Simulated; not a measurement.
## Single-point calculation of ThIr3B2

System: ThIr3B2 (P6/mmm, 6 atoms in the cell).
Method: DFT PBEsol, scalar-relativistic, plane waves, PAW, no spin polarisation.

The structure derives from an entry of the Crystallography Open Database. Figures and captions count atoms from 1; the log counts them from 0 in places.

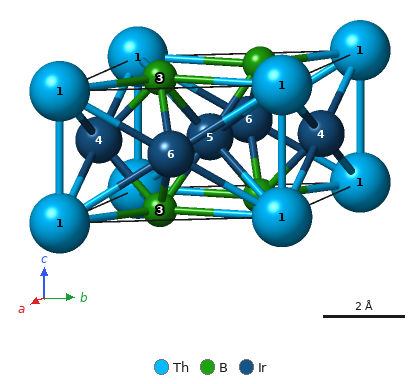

Figure 1. The structure as given in the input (ball-and-stick view of the cell of the calculation, seen slightly off an axis; atoms are numbered from 1 in the order of the input). An atom can appear more than once, as a periodic image.

## Input file
```yaml
crystal:
  lattice:
    - [5.6217730409, 0.0, 0.0]
    - [-2.8108865206, 4.8685982678, 0.0]
    - [0.0, 0.0, 3.3324151994]
  atoms:
    - { symbol: Th, position: [0.0, 0.0, 0.0] }
    - { symbol: B, position: [0.3333333333, 0.6666666667, 0.0] }
    - { symbol: B, position: [0.6666666667, 0.3333333333, 0.0] }
    - { symbol: Ir, position: [0.5, 0.0, 0.5] }
    - { symbol: Ir, position: [0.5, 0.5, 0.5] }
    - { symbol: Ir, position: [0.0, 0.5, 0.5] }
basis:
  ecutwfc: 420
  ecutrho_ratio: 4
kpoints:
  mp_grid: { grid: [4, 4, 6] }
hamiltonian:
  xc: pbesol
scf:
  occupations: { method: gaussian, width: 0.05 }
output:
  forces: true
  stress: true
  eigenvalues: true
```

Machine: 4 threads of Arm Neoverse V1, 24 GiB of memory available, shared host.

Launched with:
```bash
dft run input.yaml --threads 4 --pin off --max-ram 8192MiB --backend cpu --events-out ev --progress --plain --runs-dir out
```

## The program's output
```
Engine: dft, aarch64-unknown-linux-gnu
Pseudopotentials: kind: paw
Pseudopotential: Th, paw, valence charge 12, recommended cutoff 420 eV (normal), Th.paw
Pseudopotential: B, paw, valence charge 3, recommended cutoff 420 eV (normal), B.paw
Pseudopotential: Ir, paw, valence charge 17, recommended cutoff 420 eV (normal), Ir.paw
Functional definition: PBEsol
  exchange = pbesol_x
  correlation = pbesol_c
Crystal: 6 atoms, lattice volume = 91.209 Å³
Basis set: ecut = 420 eV, 1799 PW (Γ), exchange–correlation on 80×80×48 points (8 copies of the dense FFT grid, shifted against one another)
Bands: 42, of which v1, the nominal top of the filled ones, is band 35 counted from 1 (34 counted from 0)
Symmetry: 24 space group operations
Space group: P6/mmm (ITA 191), of the structure as read, at distance tolerance 4.5e-5 Å
k-points: 16 of 96
Non-local potential: Th, projectors of the file, l = 0: 3, l = 1: 2, l = 2: 2, l = 3: 3
Non-local potential: B, projectors of the file, l = 0: 2, l = 1: 2, l = 2: 1
Non-local potential: Ir, projectors of the file, l = 0: 3, l = 1: 2, l = 2: 2, l = 3: 1
PAW form: soft (Blöchl's): semilocal exchange-correlation on the pseudo side does not see the compensation charge
PAW frozen core: Th, regenerated for the run's functional, and the local potential with it (the file was generated under x = pbe(κ = 0.804, μ = 0.2195149727645171), c = pbe(β = 0.06672455060314922))
PAW frozen core: B, regenerated for the run's functional, and the local potential with it (the file was generated under x = pbe(κ = 0.804, μ = 0.2195149727645171), c = pbe(β = 0.06672455060314922))
PAW frozen core: Ir, regenerated for the run's functional, and the local potential with it (the file was generated under x = pbe(κ = 0.804, μ = 0.2195149727645171), c = pbe(β = 0.06672455060314922))
PAW one-centre angular grid: Th, 590 points (default); XC on 64 Gauss nodes
PAW one-centre angular grid: B, 110 points (default); XC on 64 Gauss nodes
PAW one-centre angular grid: Ir, 590 points (default); XC on 64 Gauss nodes
Initial density: superposition of atomic densities (neutral atoms: chi_scale 0, normalization atom), corrected by the library's trained network
Initial wavefunctions: pseudopotential atomic-orbital guess
Functional: x = pbesol(κ = 0.804, μ = 0.12345679012345678), c = pbesol(β = 0.046)
SCF iter   1: F=—  HF=-48762.171113 eV  |F-HF|=—  |Δ(HF+E_count)|=         —  Δρ=5.56e-3  dr2=3.60e-2  ethr=1.77e-3  ⟨swp⟩=4.5  Hψ=2229  notcnv=0
preconditioner: auto → Resta (q_TF=auto, 2.604 Å⁻¹)  ε∞=12.4  [insulator: Δε(μ)=0.125 eV  Ē_g=7.536 eV  σ=0.050 eV  W_gap=0.51  n_scr=32 (ndim 8)  ℏωp=25.5 eV  f_vac=0.000  D(μ)=2.24/eV (n_scr^D=8)  ε∞_Penn≈12.4]
SCF iter   2: F=—  HF=-48762.167116 eV  |F-HF|=—  |Δ(HF+E_count)|=   4.00e-3  Δρ=2.99e-3  dr2=9.20e-3  ethr=5.22e-5  ⟨swp⟩=1.9  Hψ=962  notcnv=0  defer=1
preconditioner: auto → Kerker (q_TF=auto, 2.604 Å⁻¹)  [metal: Δε(μ)=0.028 eV  Ē_g=7.548 eV  σ=0.050 eV  W_gap=0.31  n_scr=32 (ndim 8)  ℏωp=25.5 eV  f_vac=0.000  D(μ)=2.15/eV (n_scr^D=8)]
SCF iter   3: F=—  HF=-48762.165423 eV  |F-HF|=—  |Δ(HF+E_count)|=   1.69e-3  Δρ=4.34e-4  dr2=1.45e-4  ethr=1.33e-5  ⟨swp⟩=2.0  Hψ=998  notcnv=0  defer=2
SCF iter   4: F=—  HF=-48762.165407 eV  |F-HF|=—  |Δ(HF+E_count)|=   1.57e-5  Δρ=1.25e-4  dr2=2.05e-5  ethr=2.11e-7  ⟨swp⟩=2.1  Hψ=1013  notcnv=0  defer=1
SCF iter   5: F=—  HF=-48762.165406 eV  |F-HF|=—  |Δ(HF+E_count)|=   1.04e-6  Δρ=3.67e-5  dr2=1.62e-6  ethr=2.97e-8  ⟨swp⟩=2.2  Hψ=817  notcnv=0  defer=1
SCF iter   6: F=-48762.165406 eV  HF=-48762.165406 eV  |F-HF|=1.97e-8  |Δ(HF+E_count)|=   2.60e-7  Δρ=5.48e-6  dr2=3.51e-8  ethr=1.45e-10  ⟨swp⟩=8.2  Hψ=2948  notcnv=0
SCF 1 converged in 6 iterations: F = -48762.165406 eV  dr2 = 3.51e-8
  greatest PAW one-centre occupation: 1.000 electrons in one spin orbital (limit 2), on the Ir atom at site 5 (counted from 0), in its partial waves of l = 0
SCF converged after 6 iterations
Free energy (F): -48762.165406 eV
Harris-Foulkes:  -48762.165406 eV  (|F-HF|=1.97e-8)
Internal energy: -48762.162706 eV  (E = F + TS)
E sigma→0 (E₀):  -48762.164056 eV
Entropy (-TS):   -0.002699 eV (-0.450 meV/atom)
Fermi energy:    18.710527 eV
--- Per-component energies (eV) ---
  E_band       = -472.522268
  E_kinetic    = 2176.531998
  E_local      = -5136.392003  (includes V_loc(G=0)·N_el)
  E_nonlocal   = 408.617277
  E_hartree    = 1991.068566
  E_xc         = -1245.328501
  E_vxc        = -1147.721333  (∫ρ·V_xc dr)
  E_paw        = -39289.962775  (= ΣΔE_a)
  E_vpaw       = -755.692107  (= ΣTr[D̂ρ^β])
  E_aug_tail   = 0.000215  (compensation charges beyond the density's cutoff)
  E_ewald      = -7667.660087
  E_core_change = 0.962605  (= ΣΔE_core)
  E_smearing   = -0.002699  (= −TS)
  E_closure    = 0.000000  (closes the sum)
  Σ components = -48762.165406   (vs F -48762.165406, Δ=0.00e0)
--- Forces (eV/Å), atoms counted from 1 ---
  atom   1  Th    -0.00000000    -0.00000000     0.00000000
  atom   2  B      0.00000000     0.00000000     0.00000000
  atom   3  B     -0.00000000    -0.00000000     0.00000000
  atom   4  Ir     0.00000000     0.00000000     0.00000000
  atom   5  Ir     0.00000000     0.00000000     0.00000000
  atom   6  Ir     0.00000000    -0.00000000     0.00000000
  max |Σ_I F_I| component: 9.46e-30 eV/Å
--- Stress (GPa, compression-positive) ---
      -23.575468      -0.000000       0.000000
       -0.000000     -23.575468       0.000000
        0.000000       0.000000     -21.758105
  P = ⅓ Tr σ = -22.9697 GPa (-229.697 kbar)
--- Band table (eV; the first three rows and the last of 16) ---
  k-point 0: bands = ["-73.5278", "-73.5071", "-73.5071", "-30.8153", "-30.5072", "-30.5072", "-30.3232", "-30.2778", "-30.2778", "-30.2200", "-30.2200", "-30.1187", "-20.7588", "1.2463", "1.2463", "2.3392", "7.4778", "11.8298", "11.8298", "12.2195", "12.7564", "13.0757", "13.4188", "14.4708", "14.4708", "15.6786", "15.6786", "16.9841", "16.9841", "17.7020", "17.7020", "17.8896", "18.1985", "18.1985", "18.8326", "19.1195", "19.7289", "20.0432", "20.0432", "20.9816", "20.9902", "20.9902"]
  k-point 1: bands = ["-73.5275", "-73.5068", "-73.5068", "-30.8141", "-30.5060", "-30.5060", "-30.3351", "-30.2887", "-30.2887", "-30.2191", "-30.2191", "-30.1179", "-20.7165", "1.3065", "1.3065", "1.6744", "7.9070", "11.0694", "12.2811", "12.2811", "12.9671", "13.9919", "14.1149", "14.6584", "14.6584", "15.0381", "15.0381", "17.0443", "17.0443", "17.1856", "17.1856", "17.5728", "18.2998", "18.7228", "18.7228", "19.6756", "19.7368", "20.3778", "20.3778", "20.6752", "20.6752", "21.2421"]
  k-point 2: bands = ["-73.5270", "-73.5063", "-73.5063", "-30.8116", "-30.5038", "-30.5038", "-30.3588", "-30.3106", "-30.3106", "-30.2173", "-30.2173", "-30.1164", "-20.6303", "0.5701", "1.4299", "1.4299", "9.0377", "10.1488", "12.2385", "13.3145", "13.3145", "14.2246", "14.2246", "14.8361", "15.2605", "15.2605", "15.5068", "16.8229", "16.8229", "17.0634", "17.1692", "17.1692", "17.6084", "17.8738", "17.8738", "19.5616", "19.5616", "19.7527", "20.5136", "21.3276", "21.3276", "21.3773"]
  k-point 15: bands = ["-73.5199", "-73.5130", "-73.5061", "-30.6995", "-30.5890", "-30.4693", "-30.3541", "-30.3378", "-30.3216", "-30.2526", "-30.2004", "-30.1589", "-20.5876", "0.1471", "1.5092", "1.5132", "10.2619", "10.9206", "11.3323", "12.8706", "13.3891", "14.0320", "14.3998", "14.5035", "14.9245", "15.1151", "15.4080", "15.7499", "16.9426", "17.0702", "17.1805", "17.3239", "17.7097", "18.0308", "18.1128", "18.3221", "19.2901", "20.3073", "20.8759", "21.0719", "21.1527", "21.7286"]
```

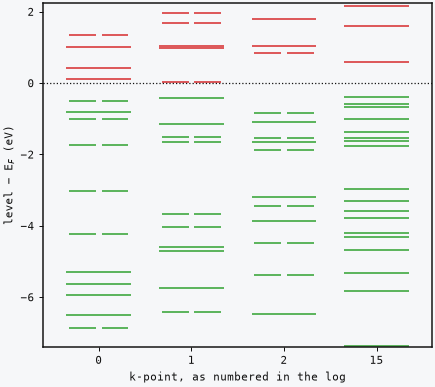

Figure 2. Kohn–Sham levels near the Fermi level (dotted) at the few k-points that the log prints; levels within 0.02 eV of each other stand side by side. The system is metallic on the full mesh.

## Key numbers

- outcome: converged
- space group (tolerance 0.01 Å): P6/mmm (191)
- electrons treated: 69
- free energy: −48762.1654 eV
- Fermi energy: 18.711 eV
- gap on the k-point mesh: none (metallic)
- pressure: −22.97 GPa
- largest force (length of the vector): under 0.001 eV/Å
- wall time: 1.8 s (CPU time 4.8 s)
- peak memory: 0.45 GiB

## Remarks

Spin–orbit coupling is left out, which matters for Ir and Th. The cell is under a tension of 23 GPa at this level, so it is not at its volume of zero pressure.
